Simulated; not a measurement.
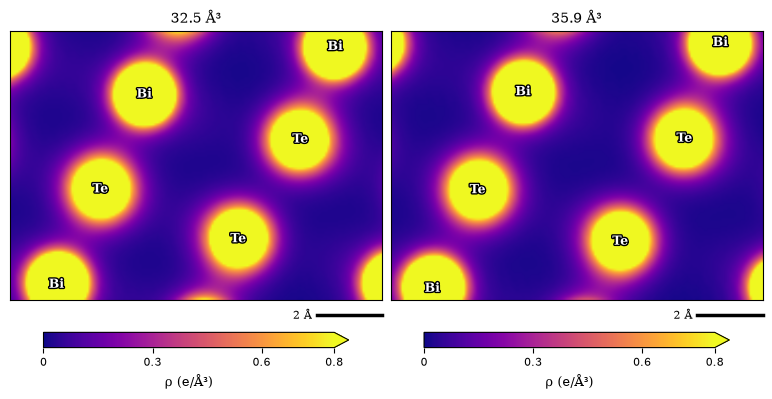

Bi2Te3. The valence electron density of cells scaled evenly to different volumes (given per atom above each panel), on the (101̄) plane of each (indices in the axes of the cell below), at one length scale and on one colour scale.

The calculation used an electronic-structure code, Kohn-Sham DFT of a periodic cell, PBEsol, spin-orbit coupling, built-in PAW.

Core electrons are frozen (PAW), and the valence fields are smoothed inside the atomic spheres.

The largest cell:

```yaml
crystal:
  lattice:
    - [4.47202, 0.00000, 0.00000]
    - [-2.23601, 1.29096, 10.36504]
    - [2.23601, -3.87288, 0.00000]
  atoms:
    - { symbol: Bi, position: [0.60000, 0.80000, 0.60000] }
    - { symbol: Bi, position: [0.40000, 0.20000, 0.40000] }
    - { symbol: Te, position: [0.79050, 0.37150, 0.79050] }
    - { symbol: Te, position: [0.20950, 0.62850, 0.20950] }
    - { symbol: Te, position: [0.00000, 0.00000, 0.00000] }
```

| volume (Å³/atom) | Bi–Te contact in the plane (Å) | ρ at its midpoint (e/Å³) | pressure (GPa) | 
| --- | --- | --- | --- |
| 32.52 | 3.033 | 0.297 | 2.0 | 
| 34.55 | 3.095 | ? | ? | 
| 35.90 | 3.135 | 0.257 | −2.7 | 

Q: Estimate the missing row, and compare with the calculation.

A: Over the known rows ln ρ falls by 1.42 per Å of Bi–Te distance (the line through the two), which gives 0.272 e/Å³ at 3.095 Å; the calculation gives 0.272 e/Å³. For the pressure, a straight line in volume between the neighbouring rows gives −0.8 GPa; the calculation gives −1.1.

Cost: 3 timed runs behind this (PBEsol single point with spin-orbit coupling; inputs of 5 atoms) needed 91 to 99 s of wall time each, on 2 threads of Arm Neoverse V2. Launch command: `dft run input.yaml --threads 2 --pin off --max-ram 5120MiB --backend cpu --events-out ev --progress --plain --runs-dir out`. The hosts were shared, so the times are rough. The program was a development build.
